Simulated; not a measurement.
# F on Sc (001), part 2 of 4

This session takes Sc and sets out to prepare the clean (001) slab, then compare the adsorption sites of F.

DFT PBEsol, scalar-relativistic, plane waves, PAW. The steps go on from the part before.

### Step 4. Start: F, top (Sc)

Contents of input.yaml:

```yaml
crystal:
  lattice:
    - [3.2769193512, 0.0, 0.0]
    - [-1.6384596756, 2.8378954042, 0.0]
    - [0.0, 0.0, 29.1650156205]
  atoms:
    - { symbol: Sc, position: [0.6666666667, 0.3333333333, 0.2914450693] }
    - { symbol: Sc, position: [0.3333333333, 0.6666666667, 0.3785787071] }
    - { symbol: Sc, position: [0.6666666667, 0.3333333333, 0.4663025359] }
    - { symbol: Sc, position: [0.3333333333, 0.6666666667, 0.5539529349] }
    - { symbol: Sc, position: [0.6666666667, 0.3333333333, 0.6384653815] }
    - { symbol: F, position: [0.6666666667, 0.3333333333, 0.7166412354] }
basis:
  ecutwfc: 420
kpoints:
  mp_grid: { grid: [9, 9, 1] }
hamiltonian:
  xc: pbesol
scf:
  occupations: { method: gaussian, width: 0.1 }
output:
  forces: true
  eigenvalues: true
relax:
  adjacent_minimum: "off"
  f_tol: 0.03
  max_steps: 70
  constraints: [{ sites: [0, 1] }]
efield:
  axis: 3
  dipole_correction: true
```

Log:

```text
Warning: RAYON_NUM_THREADS=1 ignored (pool sized by the plan → 1); use --threads N
Engine: dft, aarch64-unknown-linux-gnu
Pseudopotentials: kind: paw
Pseudopotential: Sc, paw, valence charge 11, recommended cutoff 420 eV (normal), Sc.paw
Pseudopotential: F, paw, valence charge 7, recommended cutoff 420 eV (normal), F.paw
Functional definition: PBEsol
  exchange = pbesol_x
  correlation = pbesol_c
Crystal: 6 atoms, lattice volume = 271.222 Å³
Basis set: ecut = 420 eV, 5413 PW (Γ), exchange–correlation on 48×48×400 points (8 copies of the dense FFT grid, shifted against one another)
Bands: 38, of which v1, the nominal top of the filled ones, is band 31 counted from 1 (30 counted from 0)
Symmetry: 6 space group operations
Space group: P3m1 (ITA 156), of the structure as read, at distance tolerance 6.5e-5 Å
k-points: 12 of 81 (time reversal used)
Non-local potential: Sc, projectors of the file, l = 0: 3, l = 1: 2, l = 2: 3, l = 3: 1
Non-local potential: F, projectors of the file, l = 0: 2, l = 1: 2, l = 2: 1
PAW form: soft (Blöchl's): semilocal exchange-correlation on the pseudo side does not see the compensation charge
PAW frozen core: Sc, regenerated for the run's functional, and the local potential with it (the file was generated under x = pbe(κ = 0.804, μ = 0.2195149727645171), c = pbe(β = 0.06672455060314922))
PAW frozen core: F, regenerated for the run's functional, and the local potential with it (the file was generated under x = pbe(κ = 0.804, μ = 0.2195149727645171), c = pbe(β = 0.06672455060314922))
PAW one-centre angular grid: Sc, 590 points (default); XC on 64 Gauss nodes
PAW one-centre angular grid: F, 110 points (default); XC on 64 Gauss nodes
Initial density: superposition of atomic densities (neutral atoms: chi_scale 0, normalization atom), corrected by the library's trained network
Initial wavefunctions: pseudopotential atomic-orbital guess
Functional: x = pbesol(κ = 0.804, μ = 0.12345679012345678), c = pbesol(β = 0.046)
SCF iter   1: F=—  HF=-11355.896002 eV  |F-HF|=—  |Δ(HF+E_count)|=         —  Δρ=8.69e-3  dr2=2.60e0  ethr=1.77e-3  p=-0.345 e·Å  D=-2.30e-1 V/Å  ΔV_dip=6.72 eV  dr2_dipole=7.22e-1  V_vac-E_F(+/−)=10.25/3.53 eV  ⟨swp⟩=9.8  Hψ=2315  notcnv=0
efield: sawtooth ramp at fractional position 0.9540 (placed from the atoms, in the widest stretch of the axis that holds none; the zero of the levels goes with the place), width 0.1000; the density the first Hamiltonian is built on has a dipole p = -0.345 e·Å; the dipole correction subtracts the counter field D = -2.30e-1 V/Å, which shifts the + side's vacuum level by +6.72 eV against the − side's; the planar-averaged density in the ramp window peaks in size at 9.6e-5 e/Å³
preconditioner: auto → LDOS  [metal: Δε(μ)=0.015 eV  Ē_g=2.074 eV  σ=0.100 eV  W_gap=0.08  n_scr=18 (ndim 8)  ℏωp=10.1 eV  f_vac=0.469  D(μ)=13.14/eV (n_scr^D=140)  β→1.0]
SCF iter   2: F=—  HF=-11355.851063 eV  |F-HF|=—  |Δ(HF+E_count)|=   4.49e-2  Δρ=5.78e-3  dr2=2.38e-1  ethr=1.77e-3  p=-0.370 e·Å  D=-2.47e-1 V/Å  ΔV_dip=7.20 eV  dr2_dipole=6.62e-2  V_vac-E_F(+/−)=10.80/3.59 eV  ⟨swp⟩=2.0  Hψ=713  notcnv=0  defer=13
SCF iter   3: F=—  HF=-11355.855107 eV  |F-HF|=—  |Δ(HF+E_count)|=   4.04e-3  Δρ=6.02e-3  dr2=1.19e-1  ethr=3.84e-4  p=-0.362 e·Å  D=-2.42e-1 V/Å  ΔV_dip=7.05 eV  dr2_dipole=3.03e-3  V_vac-E_F(+/−)=10.65/3.60 eV  ⟨swp⟩=2.2  Hψ=646  notcnv=0  defer=13
SCF iter   4: F=—  HF=-11355.845174 eV  |F-HF|=—  |Δ(HF+E_count)|=   9.93e-3  Δρ=6.12e-4  dr2=8.37e-3  ethr=1.91e-4  p=-0.365 e·Å  D=-2.43e-1 V/Å  ΔV_dip=7.10 eV  dr2_dipole=2.83e-3  V_vac-E_F(+/−)=10.70/3.60 eV  ⟨swp⟩=2.0  Hψ=652  notcnv=0  defer=11
SCF iter   5: F=—  HF=-11355.844997 eV  |F-HF|=—  |Δ(HF+E_count)|=   1.76e-4  Δρ=2.33e-4  dr2=3.46e-4  ethr=1.35e-5  p=-0.365 e·Å  D=-2.43e-1 V/Å  ΔV_dip=7.10 eV  dr2_dipole=1.86e-6  V_vac-E_F(+/−)=10.70/3.60 eV  ⟨swp⟩=2.1  Hψ=552  notcnv=0  defer=10
SCF iter   6: F=—  HF=-11355.844999 eV  |F-HF|=—  |Δ(HF+E_count)|=   1.29e-6  Δρ=1.03e-4  dr2=1.06e-4  ethr=5.58e-7  p=-0.365 e·Å  D=-2.43e-1 V/Å  ΔV_dip=7.09 eV  dr2_dipole=5.96e-7  V_vac-E_F(+/−)=10.69/3.59 eV  ⟨swp⟩=1.9  Hψ=542  notcnv=0  defer=10
SCF iter   7: F=-11355.844991 eV  HF=-11355.845001 eV  |F-HF|=9.86e-6  |Δ(HF+E_count)|=   1.87e-6  Δρ=3.95e-5  dr2=1.50e-5  ethr=3.63e-8  p=-0.365 e·Å  D=-2.43e-1 V/Å  ΔV_dip=7.09 eV  dr2_dipole=3.23e-7  V_vac-E_F(+/−)=10.69/3.59 eV  ⟨swp⟩=10.2  Hψ=2068  notcnv=0
SCF 1 converged in 7 iterations: F = -11355.844991 eV  dr2 = 1.50e-5
relax step   1: F+E_penalty+E_count = -11355.84499076 eV  Δ(F+E_penalty+E_count) = +0.000e0 eV  max|allowed force component| = 4.834e0 eV/Å  Δτ_max = 0.0000 Å  (7 SCF iters, dr2 threshold 2.25e-5 eV, accepted)
Initial density: handed on by an earlier stage of this run
Initial wavefunctions: those handed on with the density
SCF iter   1: F=—  HF=-11357.687590 eV  |F-HF|=—  |Δ(HF+E_count)|=         —  Δρ=1.32e-2  dr2=1.27e1  ethr=3.10e-3  p=-0.365 e·Å  D=-2.43e-1 V/Å  ΔV_dip=7.09 eV  dr2_dipole=8.11e0  V_vac-E_F(+/−)=10.59/3.50 eV  ⟨swp⟩=5.1  Hψ=1370  notcnv=0  defer=1
efield: sawtooth ramp at fractional position 0.9540 (handed on by an earlier solve), width 0.1000; the density the first Hamiltonian is built on has a dipole p = -0.365 e·Å; the dipole correction subtracts the counter field D = -2.43e-1 V/Å, which shifts the + side's vacuum level by +7.09 eV against the − side's; the planar-averaged density in the ramp window peaks in size at 3.0e-6 e/Å³
preconditioner: auto → LDOS  [metal: Δε(μ)=0.017 eV  Ē_g=2.545 eV  σ=0.100 eV  W_gap=0.09  n_scr=18 (ndim 8)  ℏωp=10.1 eV  f_vac=0.472  D(μ)=10.72/eV (n_scr^D=102)  β→1.0]
SCF iter   2: F=—  HF=-11357.503476 eV  |F-HF|=—  |Δ(HF+E_count)|=   1.84e-1  Δρ=9.59e-3  dr2=8.07e-1  ethr=3.10e-3  p=-0.172 e·Å  D=-1.15e-1 V/Å  ΔV_dip=3.35 eV  dr2_dipole=2.51e-1  V_vac-E_F(+/−)=6.96/3.61 eV  ⟨swp⟩=2.4  Hψ=751  notcnv=0  defer=7
SCF iter   3: F=—  HF=-11357.421564 eV  |F-HF|=—  |Δ(HF+E_count)|=   8.19e-2  Δρ=5.84e-3  dr2=1.11e-1  ethr=1.30e-3  p=-0.250 e·Å  D=-1.67e-1 V/Å  ΔV_dip=4.86 eV  dr2_dipole=9.31e-3  V_vac-E_F(+/−)=8.46/3.60 eV  ⟨swp⟩=2.0  Hψ=739  notcnv=0  defer=7
SCF iter   4: F=—  HF=-11357.407689 eV  |F-HF|=—  |Δ(HF+E_count)|=   1.39e-2  Δρ=1.71e-3  dr2=1.61e-2  ethr=1.78e-4  p=-0.242 e·Å  D=-1.61e-1 V/Å  ΔV_dip=4.70 eV  dr2_dipole=4.99e-4  V_vac-E_F(+/−)=8.30/3.60 eV  ⟨swp⟩=2.1  Hψ=664  notcnv=0  defer=8
SCF iter   5: F=—  HF=-11357.407033 eV  |F-HF|=—  |Δ(HF+E_count)|=   6.57e-4  Δρ=6.13e-4  dr2=3.93e-3  ethr=2.60e-5  p=-0.242 e·Å  D=-1.61e-1 V/Å  ΔV_dip=4.70 eV  dr2_dipole=1.55e-4  V_vac-E_F(+/−)=8.30/3.60 eV  ⟨swp⟩=2.5  Hψ=567  notcnv=0  defer=8
SCF iter   6: F=—  HF=-11357.407019 eV  |F-HF|=—  |Δ(HF+E_count)|=   1.36e-5  Δρ=2.21e-4  dr2=4.33e-4  ethr=6.33e-6  p=-0.242 e·Å  D=-1.61e-1 V/Å  ΔV_dip=4.70 eV  dr2_dipole=1.08e-5  V_vac-E_F(+/−)=8.30/3.59 eV  ⟨swp⟩=1.7  Hψ=489  notcnv=0  defer=8
SCF iter   7: F=-11357.406966 eV  HF=-11357.407025 eV  |F-HF|=5.90e-5  |Δ(HF+E_count)|=   6.19e-6  Δρ=8.19e-5  dr2=6.85e-5  ethr=1.61e-7  p=-0.242 e·Å  D=-1.61e-1 V/Å  ΔV_dip=4.70 eV  dr2_dipole=7.04e-6  V_vac-E_F(+/−)=8.30/3.59 eV  ⟨swp⟩=8.9  Hψ=2099  notcnv=0
SCF 2 converged in 7 iterations: F = -11357.406966 eV  dr2 = 6.85e-5
relax step   2: F+E_penalty+E_count = -11357.40696632 eV  Δ(F+E_penalty+E_count) = -1.562e0 eV  max|allowed force component| = 2.401e0 eV/Å  Δτ_max = 0.1949 Å  (7 SCF iters, dr2 threshold 1.00e-4 eV, accepted)
SCF iter   1: F=—  HF=-11357.526556 eV  |F-HF|=—  |Δ(HF+E_count)|=         —  Δρ=1.12e-2  dr2=2.26e0  ethr=3.10e-3  p=-0.242 e·Å  D=-1.61e-1 V/Å  ΔV_dip=4.70 eV  dr2_dipole=1.07e-1  V_vac-E_F(+/−)=8.28/3.58 eV  ⟨swp⟩=3.9  Hψ=1296  notcnv=0
efield: sawtooth ramp at fractional position 0.9540 (handed on by an earlier solve), width 0.1000; the density the first Hamiltonian is built on has a dipole p = -0.242 e·Å; the dipole correction subtracts the counter field D = -1.61e-1 V/Å, which shifts the + side's vacuum level by +4.70 eV against the − side's; the planar-averaged density in the ramp window peaks in size at 4.1e-6 e/Å³
preconditioner: auto → LDOS  [metal: Δε(μ)=0.012 eV  Ē_g=3.248 eV  σ=0.100 eV  W_gap=0.07  n_scr=18 (ndim 8)  ℏωp=10.1 eV  f_vac=0.480  D(μ)=14.13/eV (n_scr^D=142)  β→1.0]
SCF iter   2: F=—  HF=-11357.378050 eV  |F-HF|=—  |Δ(HF+E_count)|=   1.49e-1  Δρ=8.32e-3  dr2=2.88e-1  ethr=3.10e-3  p=-0.095 e·Å  D=-6.37e-2 V/Å  ΔV_dip=1.86 eV  dr2_dipole=3.74e-3  V_vac-E_F(+/−)=5.43/3.57 eV  ⟨swp⟩=2.1  Hψ=740  notcnv=0  defer=8
SCF iter   3: F=—  HF=-11357.332713 eV  |F-HF|=—  |Δ(HF+E_count)|=   4.53e-2  Δρ=2.75e-3  dr2=1.05e-1  ethr=4.64e-4  p=-0.139 e·Å  D=-9.29e-2 V/Å  ΔV_dip=2.71 eV  dr2_dipole=2.61e-2  V_vac-E_F(+/−)=6.30/3.59 eV  ⟨swp⟩=2.0  Hψ=934  notcnv=0  defer=8
SCF iter   4: F=—  HF=-11357.330274 eV  |F-HF|=—  |Δ(HF+E_count)|=   2.44e-3  Δρ=9.65e-4  dr2=3.02e-2  ethr=1.70e-4  p=-0.143 e·Å  D=-9.52e-2 V/Å  ΔV_dip=2.78 eV  dr2_dipole=7.45e-3  V_vac-E_F(+/−)=6.36/3.58 eV  ⟨swp⟩=2.0  Hψ=483  notcnv=0  defer=8
SCF iter   5: F=—  HF=-11357.329171 eV  |F-HF|=—  |Δ(HF+E_count)|=   1.10e-3  Δρ=6.72e-4  dr2=2.07e-3  ethr=4.88e-5  p=-0.138 e·Å  D=-9.22e-2 V/Å  ΔV_dip=2.69 eV  dr2_dipole=2.09e-4  V_vac-E_F(+/−)=6.27/3.58 eV  ⟨swp⟩=1.7  Hψ=470  notcnv=0  defer=8
SCF iter   6: F=—  HF=-11357.329017 eV  |F-HF|=—  |Δ(HF+E_count)|=   1.54e-4  Δρ=1.15e-4  dr2=1.04e-4  ethr=3.34e-6  p=-0.138 e·Å  D=-9.21e-2 V/Å  ΔV_dip=2.69 eV  dr2_dipole=2.79e-8  V_vac-E_F(+/−)=6.27/3.58 eV  ⟨swp⟩=2.0  Hψ=570  notcnv=0  defer=8
SCF iter   7: F=-11357.329022 eV  HF=-11357.329040 eV  |F-HF|=1.81e-5  |Δ(HF+E_count)|=   2.28e-5  Δρ=6.23e-5  dr2=2.35e-5  ethr=1.61e-7  p=-0.138 e·Å  D=-9.20e-2 V/Å  ΔV_dip=2.68 eV  dr2_dipole=7.74e-7  V_vac-E_F(+/−)=6.26/3.58 eV  ⟨swp⟩=7.7  Hψ=1986  notcnv=0
SCF 3 converged in 7 iterations: F = -11357.329022 eV  dr2 = 2.35e-5
relax step   3: F+E_penalty+E_count = -11357.32902170 eV  Δ(F+E_penalty+E_count) = +7.794e-2 eV  max|allowed force component| = 4.329e0 eV/Å  Δτ_max = 0.1920 Å  (7 SCF iters, dr2 threshold 1.00e-4 eV, rejected (line search))
[... 14 lines left out ...]
relax step   4: F+E_penalty+E_count = -11357.54769173 eV  Δ(F+E_penalty+E_count) = -1.407e-1 eV  max|allowed force component| = 1.883e-1 eV/Å  Δτ_max = 0.0932 Å  (10 SCF iters, accepted)
[... 12 lines left out ...]
relax step   5: F+E_penalty+E_count = -11357.55494461 eV  Δ(F+E_penalty+E_count) = -7.253e-3 eV  max|allowed force component| = 6.061e-2 eV/Å  Δτ_max = 0.0952 Å  (8 SCF iters, dr2 threshold 2.22e-6 eV, accepted)
iter 1 solved again at ethr=3.31e-4 eV; its pass at ethr=3.10e-3 eV (dr2=2.05e-1 eV) is discarded
SCF iter   1: F=—  HF=-11357.559770 eV  |F-HF|=—  |Δ(HF+E_count)|=         —  Δρ=2.17e-3  dr2=1.84e-1  ethr=3.31e-4  p=-0.196 e·Å  D=-1.31e-1 V/Å  ΔV_dip=3.82 eV  dr2_dipole=2.60e-2  V_vac-E_F(+/−)=7.41/3.60 eV  ⟨swp⟩=1.0  Hψ=1276  notcnv=0  defer=9
efield: sawtooth ramp at fractional position 0.9540 (handed on by an earlier solve), width 0.1000; the density the first Hamiltonian is built on has a dipole p = -0.196 e·Å; the dipole correction subtracts the counter field D = -1.31e-1 V/Å, which shifts the + side's vacuum level by +3.82 eV against the − side's; the planar-averaged density in the ramp window peaks in size at 3.1e-6 e/Å³
preconditioner: auto → LDOS  [metal: Δε(μ)=0.011 eV  Ē_g=3.149 eV  σ=0.100 eV  W_gap=0.06  n_scr=18 (ndim 8)  ℏωp=10.1 eV  f_vac=0.482  D(μ)=13.37/eV (n_scr^D=140)  β→1.0]
SCF iter   2: F=—  HF=-11357.556723 eV  |F-HF|=—  |Δ(HF+E_count)|=   3.05e-3  Δρ=1.18e-3  dr2=1.04e-2  ethr=2.97e-4  p=-0.195 e·Å  D=-1.30e-1 V/Å  ΔV_dip=3.79 eV  dr2_dipole=1.81e-3  V_vac-E_F(+/−)=7.38/3.59 eV  ⟨swp⟩=1.0  Hψ=446  notcnv=0  defer=9
SCF iter   3: F=—  HF=-11357.556757 eV  |F-HF|=—  |Δ(HF+E_count)|=   3.32e-5  Δρ=1.21e-3  dr2=4.38e-3  ethr=1.68e-5  p=-0.196 e·Å  D=-1.30e-1 V/Å  ΔV_dip=3.81 eV  dr2_dipole=3.67e-5  V_vac-E_F(+/−)=7.40/3.59 eV  ⟨swp⟩=2.1  Hψ=748  notcnv=0  defer=9
SCF iter   4: F=—  HF=-11357.556100 eV  |F-HF|=—  |Δ(HF+E_count)|=   6.57e-4  Δρ=2.39e-4  dr2=7.78e-4  ethr=7.07e-6  p=-0.195 e·Å  D=-1.30e-1 V/Å  ΔV_dip=3.80 eV  dr2_dipole=1.30e-4  V_vac-E_F(+/−)=7.39/3.59 eV  ⟨swp⟩=2.5  Hψ=706  notcnv=0  defer=9
SCF iter   5: F=—  HF=-11357.556090 eV  |F-HF|=—  |Δ(HF+E_count)|=   1.04e-5  Δρ=7.88e-5  dr2=3.89e-5  ethr=1.26e-6  p=-0.195 e·Å  D=-1.30e-1 V/Å  ΔV_dip=3.80 eV  dr2_dipole=1.85e-6  V_vac-E_F(+/−)=7.39/3.59 eV  ⟨swp⟩=2.0  Hψ=544  notcnv=0  defer=9
SCF iter   6: F=—  HF=-11357.556088 eV  |F-HF|=—  |Δ(HF+E_count)|=   1.95e-6  Δρ=3.74e-5  dr2=8.36e-6  ethr=6.27e-8  p=-0.195 e·Å  D=-1.30e-1 V/Å  ΔV_dip=3.80 eV  dr2_dipole=1.05e-6  V_vac-E_F(+/−)=7.39/3.59 eV  ⟨swp⟩=2.1  Hψ=765  notcnv=0  defer=9
SCF iter   7: F=—  HF=-11357.556089 eV  |F-HF|=—  |Δ(HF+E_count)|=   1.46e-6  Δρ=1.67e-5  dr2=2.19e-6  ethr=1.35e-8  p=-0.195 e·Å  D=-1.30e-1 V/Å  ΔV_dip=3.80 eV  dr2_dipole=2.17e-8  V_vac-E_F(+/−)=7.39/3.59 eV  ⟨swp⟩=2.5  Hψ=506  notcnv=0  defer=9
SCF iter   8: F=—  HF=-11357.556090 eV  |F-HF|=—  |Δ(HF+E_count)|=   6.30e-7  Δρ=5.15e-6  dr2=2.13e-7  ethr=3.54e-9  p=-0.195 e·Å  D=-1.30e-1 V/Å  ΔV_dip=3.80 eV  dr2_dipole=6.13e-9  V_vac-E_F(+/−)=7.39/3.59 eV  ⟨swp⟩=2.0  Hψ=551  notcnv=0  defer=9
SCF iter   9: F=-11357.556090 eV  HF=-11357.556090 eV  |F-HF|=1.16e-8  |Δ(HF+E_count)|=   5.19e-8  Δρ=1.84e-6  dr2=2.99e-8  ethr=1.61e-10  p=-0.195 e·Å  D=-1.30e-1 V/Å  ΔV_dip=3.80 eV  dr2_dipole=6.26e-9  V_vac-E_F(+/−)=7.39/3.59 eV  ⟨swp⟩=8.7  Hψ=1821  notcnv=0
SCF 6 converged in 9 iterations: F = -11357.556090 eV  dr2 = 2.99e-8
relax step   6: F+E_penalty+E_count = -11357.55608975 eV  Δ(F+E_penalty+E_count) = -1.145e-3 eV  max|allowed force component| = 1.361e-2 eV/Å  Δτ_max = 0.0333 Å  (9 SCF iters, accepted)
SCF converged after 9 iterations
Free energy (F): -11357.556090 eV
Harris-Foulkes:  -11357.556090 eV  (|F-HF|=1.16e-8)
Internal energy: -11357.487989 eV  (E = F + TS)
E sigma→0 (E₀):  -11357.522039 eV
Entropy (-TS):   -0.068101 eV (-11.350 meV/atom)
Fermi energy:    1.408335 eV
Dipole field:    D = -0.130292 V/Å  (p = -0.195290 e·Å, saw-weighted, corrected)
Work function:   Φ+ = 7.3907 eV   Φ− = 3.5908 eV
Levels:          The Fermi level and band energies are counted from a zero that moves with the ramp; work functions are not
--- Per-component energies (eV) ---
  E_band       = -1332.548268
  E_kinetic    = 1508.128494
  E_local      = -53686.381111  (includes V_loc(G=0)·N_el)
  E_nonlocal   = 495.938596
  E_hartree    = 25869.409591
  E_xc         = -592.948135
  E_vxc        = -740.935238  (∫ρ·V_xc dr)
  E_paw        = -4853.817902  (= ΣΔE_a)
  E_vpaw       = -645.502846  (= ΣTr[D̂ρ^β])
  E_aug_tail   = 0.002062  (compensation charges beyond the density's cutoff)
  E_efield     = 0.012722  (sawtooth field / dipole correction)
  E_vefield    = -2.615739  (∫n·V_field dr)
  E_ewald      = 19901.480126
  E_core_change = 0.687568  (= ΣΔE_core)
  E_smearing   = -0.068101  (= −TS)
  E_closure    = 0.000000  (closes the sum)
  Σ components = -11357.556090   (vs F -11357.556090, Δ=0.00e0)
--- Forces (eV/Å), atoms counted from 1 ---
  atom   1  Sc     0.00000000     0.00000000     0.14816752
  atom   2  Sc     0.00000000     0.00000000    -0.13959446
  atom   3  Sc     0.00000000     0.00000000     0.00524288
  atom   4  Sc     0.00000000     0.00000000    -0.01360616
  atom   5  Sc     0.00000000    -0.00000000     0.00176536
  atom   6  F      0.00000000     0.00000000    -0.00194158
  max |Σ_I F_I| component: 3.36e-5 eV/Å
--- Band table (eV; the first three rows and the last of 12) ---
  k-point 0: bands = ["-48.1325", "-47.7917", "-47.6851", "-47.6433", "-47.6098", "-27.1697", "-26.9410", "-26.6713", "-26.6713", "-26.5712", "-26.3857", "-26.3701", "-26.3701", "-26.2500", "-26.2500", "-26.2079", "-26.2079", "-26.2067", "-26.1682", "-26.1682", "-20.9012", "-3.7169", "-3.4072", "-2.8790", "-2.6446", "-2.6446", "-2.0902", "-1.1374", "-0.4649", "1.4635", "2.0890", "2.3758", "2.7339", "2.7946", "2.7946", "2.9347", "2.9347", "2.9801"]
  k-point 1: bands = ["-48.1280", "-47.7869", "-47.6792", "-47.6392", "-47.6066", "-27.1625", "-26.9339", "-26.7085", "-26.6796", "-26.5616", "-26.4137", "-26.3837", "-26.3787", "-26.2791", "-26.2606", "-26.2493", "-26.2147", "-26.2109", "-26.1892", "-26.1749", "-20.8910", "-3.5788", "-3.2232", "-2.8107", "-2.6683", "-2.6430", "-1.8405", "-0.8835", "-0.2145", "1.4955", "1.8785", "2.2114", "2.5485", "2.6430", "2.6870", "2.8029", "2.9607", "3.0658"]
  k-point 2: bands = ["-48.1164", "-47.7746", "-47.6639", "-47.6291", "-47.5986", "-27.1446", "-26.9166", "-26.7994", "-26.7005", "-26.5511", "-26.4870", "-26.4310", "-26.4006", "-26.3477", "-26.3129", "-26.2865", "-26.2743", "-26.2328", "-26.2053", "-26.1918", "-20.8649", "-3.4336", "-3.1415", "-2.7274", "-2.5273", "-1.9703", "-1.1908", "-0.2649", "0.3798", "1.3696", "1.5422", "1.9036", "2.0194", "2.1066", "2.5280", "2.6218", "2.9123", "3.0270"]
  k-point 11: bands = ["-48.0885", "-47.7451", "-47.6213", "-47.6096", "-47.5799", "-27.1020", "-26.8871", "-26.8785", "-26.8755", "-26.6032", "-26.5845", "-26.5053", "-26.4937", "-26.4834", "-26.4020", "-26.3934", "-26.3495", "-26.3431", "-26.2699", "-26.2538", "-20.8017", "-3.3627", "-3.3613", "-3.2915", "0.7180", "0.7755", "0.8176", "0.8581", "0.8868", "0.9355", "0.9484", "1.3378", "1.6450", "1.6968", "1.9119", "1.9936", "2.2620", "2.2722"]
--- Relaxed structure (6 steps of the walk, 5 accepted, 0 SCFs on fresh bases) ---
  F+E_penalty+E_count = -11357.55608975 eV   max|allowed force component| = 1.361e-2 eV/Å
  atoms:
    - { symbol: Sc, position: [0.6666666666666667, 0.33333333333333337, 0.2914450693000001] }
    - { symbol: Sc, position: [0.33333333333333337, 0.6666666666666667, 0.37857870710000013] }
    - { symbol: Sc, position: [0.6666666666666667, 0.33333333333333337, 0.4666071977773364] }
    - { symbol: Sc, position: [0.33333333333333337, 0.6666666666666667, 0.5526424945896752] }
    - { symbol: Sc, position: [0.6666666666666667, 0.33333333333333337, 0.6413699462149663] }
    - { symbol: F, position: [0.6666666666666667, 0.33333333333333337, 0.7026492136093855] }
```

Run time: 79 s. Hardware: 1 thread of an Arm CPU, shared host; peak memory 0.53 GiB.

The steps of the relaxation:

```csv
step,E - E(step 1) (eV/cell),largest force component (eV/Å)
1,0.0000,4.8340
2,-1.5620,2.4012
3,-1.4840,4.3287
4,-1.7027,0.1883
5,-1.7100,0.0606
6,-1.7111,0.0136
```

Step 1 is the start.

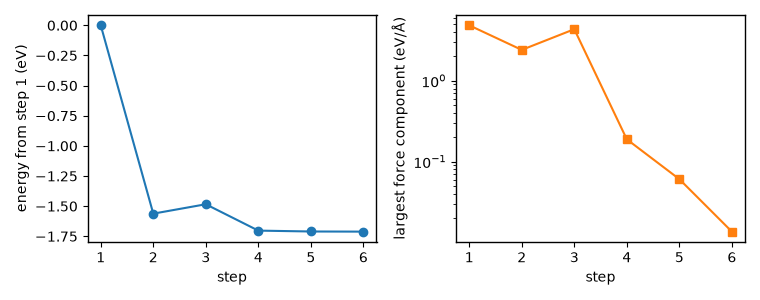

Energy and largest force along the relaxation.

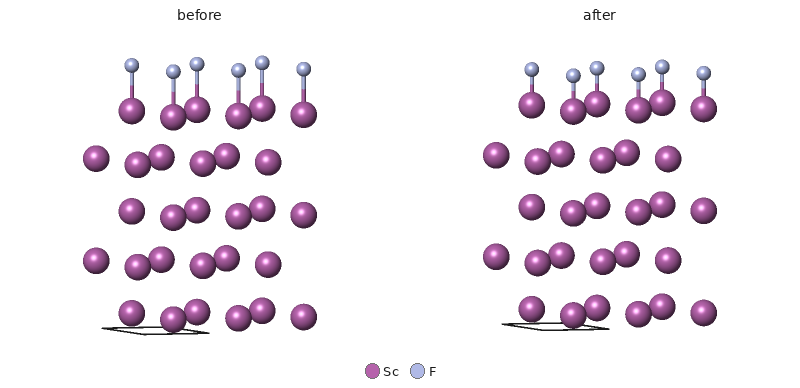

Before and after, at one scale.

This gives work function 7.39 eV (top face), 3.59 eV (bottom face); dipole along +c -0.195 e·Å per cell.

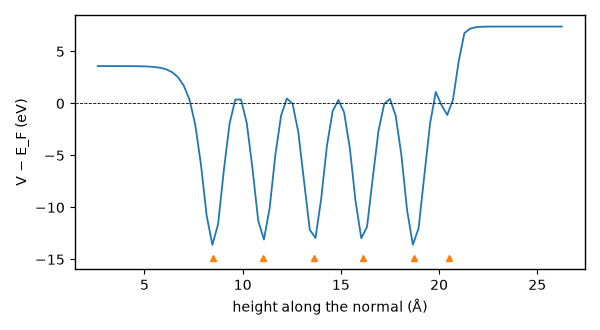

Plane-averaged electrostatic potential energy of an electron across the slab, counted from the Fermi level; triangles mark the atomic planes. The flat parts are the vacuum levels.

(Part 2 of 4 ends here.)
